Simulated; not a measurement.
# CH₈B₂Si: one molecule under many settings, part 2 of 2

Gaussian basis; the settings change from run to run. The steps go on from the part before.

### Step 5. wB97X/aug-cc-pVTZ

Set apart from the defaults: density fitting with def2-universal-jkfit, a grid of angular degree 23, finite nuclei, the search for lower states set to light.

The input, in.yaml:

```yaml
crystal:
  periodic: [false, false, false]
  atoms:
    - {symbol: B, position_ang: [0.148051, 1.496220, -0.277129]}
    - {symbol: B, position_ang: [-0.372559, 0.454909, 0.729793]}
    - {symbol: C, position_ang: [-0.805778, -0.710452, 1.605657]}
    - {symbol: Si, position_ang: [0.676365, -0.258729, -1.344038]}
    - {symbol: H, position_ang: [1.230217, 1.988964, -0.085408]}
    - {symbol: H, position_ang: [-0.618663, 2.019559, -1.043101]}
    - {symbol: H, position_ang: [-1.418509, -1.417757, 1.036479]}
    - {symbol: H, position_ang: [0.082616, -1.257213, 1.943647]}
    - {symbol: H, position_ang: [-1.365943, -0.383600, 2.484673]}
    - {symbol: H, position_ang: [1.651529, -1.166370, -0.671442]}
    - {symbol: H, position_ang: [1.334283, 0.291330, -2.558110]}
    - {symbol: H, position_ang: [-0.464606, -1.111961, -1.787021]}
basis:
  gaussian: {orbitals: aug-cc-pVTZ, fitting: {mean_field: def2-universal-jkfit}, final_grid: {core_spheres: 8, valence_spheres: 7, degree: 23}, nuclear_model: gaussian}
hamiltonian: {xc: {name: wB97X}}
scf: {lower_state_search: light}
output: {forces: true}
```

Started as:

```bash
dft run in.yaml --threads 2 --pin off --events-out ev --progress --plain --max-ram 4352MiB
```

Standard output, cut to the lines that bear on the results:

```text
Functional definition: wB97X
  name "wB97X"
  cite "Chai & Head-Gordon, J. Chem. Phys. 128, 084106 (2008) doi:10.1063/1.2834918"
  cite "Becke, J. Chem. Phys. 107, 8554 (1997) doi:10.1063/1.475007"
[...]
  # The coefficients of nought are those of the uniform gas.
[...]
      + exact_x_lr(omega)
[...]
      + integral(e_c_pw_opposite_spin*poly(b97_u_opposite, 1, cos1, cos2, cos3, cos4))
497 factors; integrals over basis functions are off by at most 1.1e0 eV
497 factors; integrals over basis functions are off by at most 1.4e-3 eV
[...]
mean field -10396.55039607 eV, -382.0661800207 hartree, gradient 5.5e-5 eV, S^2 0.000000; 0 other end points of the search recorded, 0 dependent functions left out
[...]
reference -10396.55032986 eV, -382.0661775875 hartree; 19, 19 occupied and 353, 353 virtual orbitals, 497 factors
Total energy: -10396.55032986 eV, -382.0661775875 hartree
[...]
Atom 2 at    -0.805778    -0.710452     1.605657 Å, force    -0.065460    -0.202680     0.147626 eV/Å
Atom 3 at     0.676365    -0.258729    -1.344038 Å, force     0.016893    -0.014279    -0.028187 eV/Å
Atom 4 at     1.230217     1.988964    -0.085408 Å, force    -0.063403    -0.038565    -0.004297 eV/Å
Atom 5 at    -0.618663     2.019559    -1.043101 Å, force     0.039238    -0.041344     0.049086 eV/Å
Atom 6 at    -1.418509    -1.417757     1.036479 Å, force     0.044203     0.053133     0.041057 eV/Å
Atom 7 at     0.082616    -1.257213     1.943647 Å, force    -0.063046     0.048323    -0.030293 eV/Å
Atom 8 at    -1.365943    -0.383600     2.484673 Å, force     0.044322    -0.018320    -0.080303 eV/Å
Atom 9 at     1.651529    -1.166370    -0.671442 Å, force    -0.014199     0.006292    -0.005059 eV/Å
Atom 10 at     1.334283     0.291330    -2.558110 Å, force    -0.030392    -0.018828     0.051535 eV/Å
Atom 11 at    -0.464606    -1.111961    -1.787021 Å, force     0.012524     0.007136     0.007362 eV/Å
Dipole moment:    -0.216336    -0.414627     0.434247 e Å
```

It took 12 s on 2 threads of Intel Xeon at 2.70GHz, shared host; peak memory 1.1 GiB.

Largest force 0.259 eV/Å, dipole 3.07 D.

### Step 6. r2SCAN50/cc-pVTZ-DK

in.yaml, as its differences from that of step 5:

```diff
@@ -16,5 +16,3 @@
 basis:
-  gaussian: {orbitals: aug-cc-pVTZ, fitting: {mean_field: def2-universal-jkfit}, final_grid: {core_spheres: 8, valence_spheres: 7, degree: 23}, nuclear_model: gaussian}
-hamiltonian: {xc: {name: wB97X}}
-scf: {lower_state_search: light}
-output: {forces: true}
+  gaussian: {orbitals: cc-pVTZ-DK}
+hamiltonian: {xc: {name: r2SCAN50}}
```

Same command.

Standard output, cut to the lines that bear on the results:

```text
Functional definition: r2SCAN50
  name "r2SCAN50"
  cite "Bursch, Neugebauer, Ehlert & Grimme, J. Chem. Phys. 156, 134105 (2022) doi:10.1063/5.0086040"
  cite "Furness, Kaplan, Ning, Perdew & Sun, J. Phys. Chem. Lett. 11, 8208 (2020) doi:10.1021/acs.jpclett.0c02405"
  cite "Furness, Kaplan, Ning, Perdew & Sun, J. Phys. Chem. Lett. 11, 9248 (2020) doi:10.1021/acs.jpclett.0c03077"
  parent r2scan
[...]
1453 factors; their error is unknown
[...]
mean field -10411.68896042 eV, -382.6225119992 hartree, gradient 3.1e-5 eV, S^2 0.000000; 0 other end points of the search recorded, 0 dependent functions left out
reference -10411.68896853 eV, -382.6225122971 hartree; 19, 19 occupied and 217, 217 virtual orbitals, 1453 factors
Total energy: -10411.68896853 eV, -382.6225122971 hartree
Relativity: scalar
```

It took 6 s on 2 threads of Intel Xeon at 2.70GHz, shared host.

### Step 7. HSE06/aug-cc-pVTZ

in.yaml, as its differences from that of step 6:

```diff
@@ -16,3 +16,4 @@
 basis:
-  gaussian: {orbitals: cc-pVTZ-DK}
-hamiltonian: {xc: {name: r2SCAN50}}
+  gaussian: {orbitals: aug-cc-pVTZ}
+hamiltonian: {xc: {name: HSE06}}
+output: {forces: true}
```

Launched as before.

Standard output, cut to the lines that bear on the results:

```text
Functional definition: HSE06
  name "HSE06"
  cite "Heyd, Scuseria & Ernzerhof, J. Chem. Phys. 118, 8207 (2003) doi:10.1063/1.1564060"
  cite "Krukau, Vydrov, Izmaylov & Scuseria, J. Chem. Phys. 125, 224106 (2006) doi:10.1063/1.2404663"
  cite "Heyd & Scuseria, J. Chem. Phys. 120, 7274 (2004) doi:10.1063/1.1668634"
  cite "Ernzerhof & Perdew, J. Chem. Phys. 109, 3313 (1998) doi:10.1063/1.476928"
  cite "Perdew, Burke & Ernzerhof, Phys. Rev. Lett. 77, 3865 (1996) doi:10.1103/PhysRevLett.77.3865"
  parent pbe
[...]
  # The whole range is PBE's own exchange, as in plane waves. The composition of these papers is wPBEh.
[...]
1533 factors; their error is unknown
176 factors; integrals over basis functions are off by at most 1.7e-6 eV
[...]
Atom 2 at    -0.805778    -0.710452     1.605657 Å, force    -0.014009    -0.014602     0.024861 eV/Å
Atom 3 at     0.676365    -0.258729    -1.344038 Å, force    -0.028293     0.028362     0.055592 eV/Å
Atom 4 at     1.230217     1.988964    -0.085408 Å, force    -0.022409     0.000047    -0.001027 eV/Å
Atom 5 at    -0.618663     2.019559    -1.043101 Å, force     0.013653    -0.002482     0.018395 eV/Å
Atom 6 at    -1.418509    -1.417757     1.036479 Å, force     0.009577     0.005653     0.011612 eV/Å
Atom 7 at     0.082616    -1.257213     1.943647 Å, force    -0.017233     0.003600    -0.003495 eV/Å
Atom 8 at    -1.365943    -0.383600     2.484673 Å, force     0.008112    -0.006210    -0.008630 eV/Å
Atom 9 at     1.651529    -1.166370    -0.671442 Å, force     0.035701    -0.036039     0.015662 eV/Å
Atom 10 at     1.334283     0.291330    -2.558110 Å, force     0.023061     0.013331    -0.043760 eV/Å
Atom 11 at    -0.464606    -1.111961    -1.787021 Å, force    -0.034071    -0.034867    -0.020951 eV/Å
Dipole moment:    -0.207898    -0.395208     0.419185 e Å
```

Run time: 18 s. Hardware: 2 threads of Intel Xeon at 2.70GHz, shared host; peak memory 0.98 GiB.

Largest force 0.069 eV/Å, dipole 2.94 D.

### Step 8. PBE0-DH/def2-TZVPP

Set apart from the defaults: the search for lower states set to full.

in.yaml, as its differences from that of step 7:

```diff
@@ -16,4 +16,4 @@
 basis:
-  gaussian: {orbitals: aug-cc-pVTZ}
-hamiltonian: {xc: {name: HSE06}}
-output: {forces: true}
+  gaussian: {orbitals: def2-TZVPP}
+hamiltonian: {xc: {name: PBE0-DH}}
+scf: {lower_state_search: full}
```

Launched as before.

Standard output, cut to the lines that bear on the results:

```text
Functional definition: PBE0-DH
  name "PBE0-DH"
  cite "Brémond & Adamo, J. Chem. Phys. 135, 024106 (2011) doi:10.1063/1.3604569"
  cite "Perdew, Burke & Ernzerhof, Phys. Rev. Lett. 77, 3865 (1996) doi:10.1103/PhysRevLett.77.3865"
[...]
1410 factors; integrals over basis functions are off by at most 9.3e-4 eV
[...]
mean field -10387.91743604 eV, -381.7489245912 hartree, gradient 3.0e-6 eV, S^2 0.000000; 0 other end points of the search recorded, 0 dependent functions left out
8 core orbitals not correlated: weight in the atoms' cores, before any rotation towards them, 1.000 or more for the frozen orbitals, at most 0.000 for the correlated occupied ones
reference -10387.91746048 eV, -381.7489254894 hartree; 11, 11 occupied and 228, 228 virtual orbitals, 1410 factors
second order -17.87340881 eV of doubles, -0.00000000 eV of singles
Total energy: -10390.15163658 eV, -381.8310299467 hartree
```

It took 9.5 s on 2 threads of Intel Xeon at 2.70GHz, shared host; peak memory 0.61 GiB.

### Step 9. CCSD/cc-pVTZ-DK

in.yaml, as its differences from that of step 8:

```diff
@@ -16,4 +16,4 @@
 basis:
-  gaussian: {orbitals: def2-TZVPP}
-hamiltonian: {xc: {name: PBE0-DH}}
-scf: {lower_state_search: full}
+  gaussian: {orbitals: cc-pVTZ-DK}
+hamiltonian: {xc: {name: HF}}
+correlation: {method: ccsd}
```

Same command.

Standard output, cut to the lines that bear on the results:

```text
Functional definition: HF
  name "HF"
  cite "Fock, Z. Phys. 61, 126 (1930) doi:10.1007/BF01340294"
  parent pbe
[...]
1323 factors; integrals over basis functions are off by at most 8.3e-4 eV
[...]
mean field -10379.22079785 eV, -381.4293290326 hartree, gradient 4.7e-6 eV, S^2 0.000000; 0 other end points of the search recorded, 0 dependent functions left out
8 core orbitals not correlated: weight in the atoms' cores, before any rotation towards them, 1.000 or more for the frozen orbitals, at most 0.000 for the correlated occupied ones
reference -10379.22079785 eV, -381.4293290326 hartree; 11, 11 occupied and 217, 217 virtual orbitals, 1323 factors
second order -14.33052576 eV of doubles, -0.00000000 eV of singles
cycle   1  -15.39695579 eV  change    -1.1e0 eV  update   9.2e-2
[...]
cycle   9  -15.91217247 eV  change   -2.1e-6 eV  update   2.4e-5
Total energy: -10395.13297033 eV, -382.0140905853 hartree
Relativity: scalar
```

It took 3.5 min on 2 threads of Intel Xeon at 2.70GHz, shared host; peak memory 1.6 GiB.

T1 0.014.

### Step 10. SPW92/6-31G

in.yaml, as its differences from that of step 9:

```diff
@@ -16,4 +16,3 @@
 basis:
-  gaussian: {orbitals: cc-pVTZ-DK}
-hamiltonian: {xc: {name: HF}}
-correlation: {method: ccsd}
+  gaussian: {orbitals: 6-31G}
+hamiltonian: {xc: {name: SPW92}}
```

Same command.

Standard output:

```text
Functional definition: SPW92
  name "SPW92"
  cite "Dirac, Proc. Camb. Phil. Soc. 26, 376 (1930) doi:10.1017/S0305004100016108"
  cite "Slater, Phys. Rev. 81, 385 (1951) doi:10.1103/PhysRev.81.385"
  cite "Perdew & Wang, Phys. Rev. B 45, 13244 (1992) doi:10.1103/PhysRevB.45.13244"
  exchange = slater_x
  correlation = pw_c
775 factors; integrals over basis functions are off by at most 1.8e-4 eV
mean field evaluation 1: about -10327.2395 eV, gradient 5.4e1 eV
mean field evaluation 2: about -10322.2060 eV, gradient 6.4e1 eV
mean field evaluation 4: about -10335.2194 eV, gradient 5.1e0 eV
mean field evaluation 8: about -10335.3020 eV, gradient 4.1e-2 eV
mean field -10335.30204122 eV, -379.8153444954 hartree, gradient 2.2e-5 eV, S^2 0.000000; 0 other end points of the search recorded, 0 dependent functions left out
reference -10335.30207308 eV, -379.8153456664 hartree; 19, 19 occupied and 37, 37 virtual orbitals, 775 factors
Total energy: -10335.30207308 eV, -379.8153456664 hartree
```

Wall time 0.7 s (2 threads of Intel Xeon at 2.70GHz, shared host).

### Step 11. The runs in one table

| level | charge | multiplicity | geometry | functions | energy (eV) | time |
| --- | --- | --- | --- | --- | --- | --- |
| B97/def2-TZVPD | 0 | 1 | relaxed | 226 | -10395.651 | 9 s |
| B97/6-31G | 1 | 2 | shaken | 56 | -10382.616 | 7.5 s |
| BHLYP/ANO-RCC-VTZP | 0 | 1 | shaken | 236 | -10408.941 | 15 s |
| wB97X/aug-cc-pVTZ | 0 | 1 | relaxed | 372 | -10396.550 | 12 s |
| r2SCAN50/cc-pVTZ-DK | 0 | 1 | relaxed | 236 | -10411.689 | 6 s |
| HSE06/aug-cc-pVTZ | 0 | 1 | relaxed | 372 | -10390.165 | 18 s |
| PBE0-DH/def2-TZVPP | 0 | 1 | relaxed | 247 | -10390.152 | 9.5 s |
| CCSD/cc-pVTZ-DK | 0 | 1 | relaxed | 236 | -10395.133 | 3.5 min |
| SPW92/6-31G | 0 | 1 | relaxed | 56 | -10335.302 | 0.7 s |

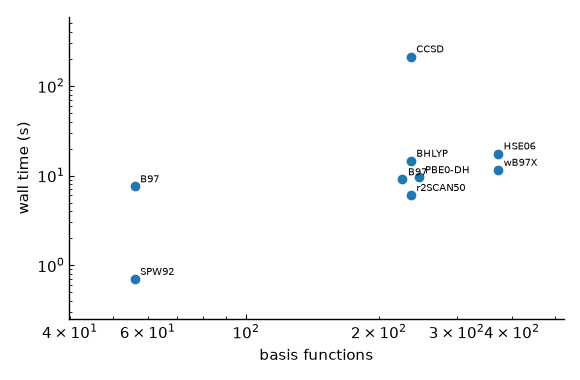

Wall time against the number of basis functions (shared host).

### Step 12. What came out

What follows sums up all 2 parts.

| quantity | value |
| --- | --- |
| runs | 9 |
| quickest | SPW92/6-31G, 0.7 s |
| slowest | CCSD/cc-pVTZ-DK, 3.5 min |
| spread of total energies, same state and geometry | 76.4 eV |
| dipole, same state and geometry | 2.92 to 3.07 D |

Run time spans a factor of 303, from SPW92/6-31G to CCSD/cc-pVTZ-DK. The jobs differ in tasks and options as well as level. Total energies at one charge and spin differ by 76 eV between levels, so only differences within one level mean anything. Some of these runs are scalar-relativistic and others not, which shifts the totals of all-electron atoms past neon by eV; core potentials, where a basis has them, take the core out of the total altogether. At the PBE0-D4/def2-TZVP geometry and in the same state, runs without warnings or point charges leave forces up to 0.26 eV/Å (wB97X/aug-cc-pVTZ), against 15.8 eV/Å where the atoms were moved. At that geometry and state the dipole changes by 5 % between the lowest and highest value.
